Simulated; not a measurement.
# V_O-H in LuVO4 (I4_1/amd): charge-transition levels and formation energies, part 2 of 2

Charge states of V_O-H in LuVO4 (I4_1/amd), set against the band edges. Model: a cell of 24 host atoms with 1 O taken out and 1 H put in.

Place-levels on r2SCAN runs: charge-transition levels and formation energies with image-charge correction and potential alignment at the atomic sites; PAW set soft_1.

So far. Step 5 (place-levels, r2SCAN, k-mesh 1x1x1 Gamma): Under r2SCAN the gap is 3.34 eV, (+2/+1) -0.01 (outside the gap), (+1/0) 2.63 eV. Step 6 (place-levels, r2SCAN, k-mesh 1x1x1 zone corner): Under r2SCAN the gap is 3.34 eV, (+2/+1) 0.00 (with band filling), (+1/0) 2.73 eV; the stage before (r2SCAN, at other k-points) gave a gap of 3.34 eV and levels within 0.10 eV of these.

### 7. Levels against the band edges, r2SCAN, k-mesh 2x2x2 Gamma

The energy is taken again at a 2×2×2 Γ-centred mesh, on the same structure.

Input file qp1.s2/input.yaml:

```yaml
crystal:
  checkpoint: "../qp1.relax.run"
  host: checkpoint
total_charge: 1
basis:
  ecutwfc: 500
  xc_grid: 2
hamiltonian:
  xc: r2scan
  pseudopotentials: { kind: paw, paw: { folder: soft_1 } }
kpoints:
  mp_grid: { grid: [2, 2, 2] }
scf:
  occupations: { method: fermi_dirac, width: 0.01 }
  max_iter: 100
output:
  forces: true
  eigenvalues: true
  charged_corrections:
    epsilon: [4.18, 4.18, 5.02]
    static_epsilon: [10.08, 10.08, 17.57]
    defect_position: [0.813122, 0.5, 0.574667]
checkpoint:
  read: "../qp1.relax.run"
  write: "../qp1.s2.run"
  compress: false
  write_wavefunctions: false
  write_every: 100000
```

It took 9.1 s on 8 threads of Arm Neoverse V1, shared host; peak memory 2.3 GiB.

Input file levels.s2.yaml:

```yaml
host:
  run: host.s2.run
  levels_from: { run: edges.s2.run }
states: [q0_M1.s2.run, qp1.s2.run, qp2_M1.s2.run]
geometry_from:
  q0_M1.s2.run: q0_M1.relax.run
  qp1.s2.run: qp1.relax.run
  qp2_M1.s2.run: qp2_M1.relax.run
  host.s2.run: host.relax.run
chemical_potentials:
  O:
    energy: -565.989614
    dataset: <sha256 of the dataset>
  H:
    energy: -15.945394
    dataset: "<sha256 of the dataset>"
```

The run is started by

```bash
$ dft place-levels levels.s2.yaml -- --threads 8 --pin off --max-ram 15073MiB
```

Numbers of over 12 decimals in the logs are rounded to 6 here.

The program printed:

```text
(+2/+1) 0.051 eV above the valence edge, 3.287 eV under the conduction edge
(+1/0) 2.699 eV above the valence edge, 0.640 eV under the conduction edge
formation energy of charge +2: +1.982 eV with the Fermi level at the valence edge
formation energy of charge +1: +2.033 eV with the Fermi level at the valence edge
formation energy of charge 0: +4.732 eV with the Fermi level at the valence edge
[...]
[... the lines on each state left out ...]
```

It took 0.17 s on 8 threads.

Under r2SCAN the gap is 3.34 eV, (+2/+1) 0.05, (+1/0) 2.70 eV; the stage before (r2SCAN, at other k-points) gave a gap of 3.34 eV and levels within 0.05 eV of these.

### 8. place-levels, r2SCAN, k-mesh 2x2x2 shifted

The energy is taken again at a 2×2×2 shifted mesh, on the same structure.

qp1.s3/input.yaml, as its differences from qp1.s2/input.yaml of step 7:

```diff
@@ -11,3 +11,3 @@
 kpoints:
-  mp_grid: { grid: [2, 2, 2] }
+  mp_grid: { grid: [2, 2, 2], shift: [0.5, 0.5, 0.5] }
 scf:
@@ -24,3 +24,3 @@
   read: "../qp1.relax.run"
-  write: "../qp1.s2.run"
+  write: "../qp1.s3.run"
   compress: false
```

Run time: 9.8 s. Hardware: 8 threads; peak memory 1.4 GiB.

Input file levels.s3.yaml:

```yaml
host:
  run: host.s3.run
  levels_from: { run: edges.s3.run }
states: [q0_M1.s3.run, qp1.s3.run, qp2_M1.s3.run]
geometry_from:
  q0_M1.s3.run: q0_M1.relax.run
  qp1.s3.run: qp1.relax.run
  qp2_M1.s3.run: qp2_M1.relax.run
  host.s3.run: host.relax.run
chemical_potentials:
  O:
    energy: -565.989614
    dataset: <sha256 of the dataset>
  H:
    energy: -15.945394
    dataset: "<sha256 of the dataset>"
```

The run is started by

```bash
$ dft place-levels levels.s3.yaml -- --threads 8 --pin off --max-ram 15073MiB
```

The program printed:

```text
[...]
(+1/0) 2.700 eV above the valence edge, 0.639 eV under the conduction edge
formation energy of charge +2: +2.044 eV with the Fermi level at the valence edge
formation energy of charge +1: +2.035 eV with the Fermi level at the valence edge
formation energy of charge 0: +4.735 eV with the Fermi level at the valence edge
[...]
[... the lines on each state left out ...]
```

It took 0.17 s on 8 threads.

Under r2SCAN the gap is 3.34 eV, (+2/+1) -0.01 (outside the gap) (with band filling), (+1/0) 2.70 eV; the stage before (r2SCAN, at other k-points) gave a gap of 3.34 eV and levels within 0.06 eV of these.

### 9. place-levels, r2SCAN, k-mesh 3x3x3 Gamma

The energy is taken again at a 3×3×3 Γ-centred mesh, on the same structure.

qp1.s4/input.yaml, as its differences from qp1.s3/input.yaml of step 8:

```diff
@@ -11,3 +11,3 @@
 kpoints:
-  mp_grid: { grid: [2, 2, 2], shift: [0.5, 0.5, 0.5] }
+  mp_grid: { grid: [3, 3, 3] }
 scf:
@@ -24,3 +24,3 @@
   read: "../qp1.relax.run"
-  write: "../qp1.s3.run"
+  write: "../qp1.s4.run"
   compress: false
```

It took 29 s on 8 threads; peak memory 2.6 GiB; 3.8 min of CPU time.

Input file levels.s4.yaml:

```yaml
host:
  run: host.s4.run
  levels_from: { run: edges.s4.run }
states: [q0_M1.s4.run, qp1.s4.run, qp2_M1.s4.run]
geometry_from:
  q0_M1.s4.run: q0_M1.relax.run
  qp1.s4.run: qp1.relax.run
  qp2_M1.s4.run: qp2_M1.relax.run
  host.s4.run: host.relax.run
chemical_potentials:
  O:
    energy: -565.989614
    dataset: <sha256 of the dataset>
  H:
    energy: -15.945394
    dataset: "<sha256 of the dataset>"
```

The run is started by

```bash
$ dft place-levels levels.s4.yaml -- --threads 8 --pin off --max-ram 15073MiB
```

The program printed:

```text
(+2/+1) 0.023 eV above the valence edge, 3.316 eV under the conduction edge
(+1/0) 2.699 eV above the valence edge, 0.639 eV under the conduction edge
formation energy of charge +2: +2.011 eV with the Fermi level at the valence edge
formation energy of charge +1: +2.034 eV with the Fermi level at the valence edge
formation energy of charge 0: +4.733 eV with the Fermi level at the valence edge
[...]
[... the lines on each state left out ...]
```

Elapsed: 0.18 s, on 8 threads.

Under r2SCAN the gap is 3.34 eV, (+2/+1) 0.02, (+1/0) 2.70 eV; the stage before (r2SCAN, at other k-points) gave a gap of 3.34 eV and levels within 0.03 eV of these.

### 10. Cost and result

Levels between neighbouring charges, in eV above each run's own valence top:

```tsv
	gap (eV)	(+2/+1)	(+1/0)	CPU time a state at this stage (restarts are quicker than cold starts)
r2SCAN, 2×2×2 shifted mesh	3.34	-0.01	2.70	2.8 min
k-mesh 1x1x1 Gamma	3.34	-0.01	2.63	37 s
k-mesh 1x1x1 zone corner	3.34	0.00	2.73	40 s
k-mesh 2x2x2 Gamma	3.34	0.05	2.70	2.4 min
k-mesh 2x2x2 shifted	3.34	-0.01	2.70	2.4 min
k-mesh 3x3x3 Gamma	3.34	0.02	2.70	8.1 min
```

Cost of the single points in the series (mean over the states), on Arm Neoverse V1, shared host:

```tsv
setting	threads	wall time	peak memory (GiB)	SCF cycles	plane waves
k-mesh 1x1x1 Gamma	8	5.4 s	0.81	13	7771
k-mesh 1x1x1 zone corner	8	5.8 s	1.0	15	7771
k-mesh 2x2x2 Gamma	8	19 s	2.6	11	7771
k-mesh 2x2x2 shifted	8	19 s	2.3	10	7771
k-mesh 3x3x3 Gamma	8	62 s	3.0	11	7771
```

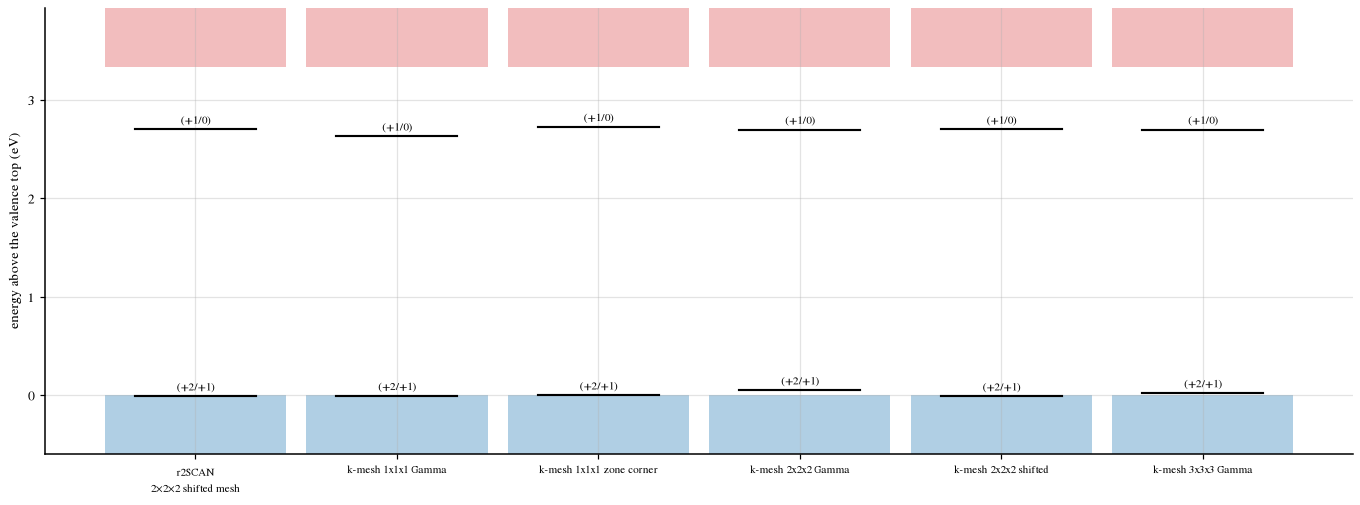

Levels between stable charges at each rung, each against its own band edges (shaded).

### 11. Outcome

```yaml
gap_of_the_host: 3.34 eV (r2SCAN)
level_plus_2_plus_1: 0.01 eV below the valence top (-0.02 eV above the valence top without the band-filling term)
level_plus_1_over_0: 2.70 eV above the valence top
lowest_of_the_charges_placed_just_above_the_valence_top_0p02_ev: +1
lowest_of_the_charges_placed_just_below_the_conduction_bottom_0p02_ev: 0
lowest_formation_energy_at_mid_gap_of_the_charges_run_elemental_references: 3.70 eV
```

Of the charges placed (0, +1 and +2), the lowest changes at 2.70 eV (+1/0) above the valence top, in a gap of 3.34 eV. Charges below 0 were not placed, so these runs say nothing of levels that involve them. States placed: +2 at 1 μB; +1 at 0 μB; 0 at 1 μB. Other spin states or structures, where not listed, weren't placed. The program finds carriers beyond a band edge of the host and adds a band-filling term at charge +2 (-0.01 eV); steps to such a charge show no bound level, and a defect level inside a band would be read the same way. Against the last setting (k-mesh 3x3x3 Gamma) the levels differ by up to 0.07 eV at k-mesh 1x1x1 Gamma, 0.03 eV at k-mesh 1x1x1 zone corner, 0.03 eV at k-mesh 2x2x2 Gamma, 0.03 eV at k-mesh 2x2x2 shifted; coarse members of the series are not the defect's levels. H is taken at its element; compounds, which aren't counted here, bound the chemical potentials and would shift these formation energies. Going from one point at (¼, ¼, ¼) to a 2×2×2 shifted mesh moves the levels that carry no band-filling term by up to 0.02 eV and formation energies against the elements by up to 0.02 eV; band-filling terms, which differ between samplings, are in these energies. The program doubts the alignment of potentials for at least one state, a sign that the cell is small. Keep in mind: the images are only 6.2 Å apart; r2SCAN makes the gap too small and tends to spread out bound carriers; where a gas molecule sets a chemical potential or the host's formation energy, its binding is uncorrected; spin–orbit coupling, which can matter with heavy atoms, is left out; force components of up to 0.17 eV/Å remain in a run at the final settings.

[Logs are printed without paths, hosts, clocks, repeated set-up lines and the standing remarks that a program may print on its own settings, such as how far it seeks lower states.]

[Hosts, paths, dates, database ids (printed as entryN), source tags and the programs' standing remarks are cut or masked in the printed files.]

[Where a table of states has a column of steps, it counts the stored structures, which are thinned; the runs took as many ionic steps or more.]

[A defect's name tells the site on which it was built; relaxed atoms can leave that site.]

[For some hosts the program warned that the k-mesh of the response run may be too coarse for force constants and the static dielectric constant; such warnings are not shown here.]
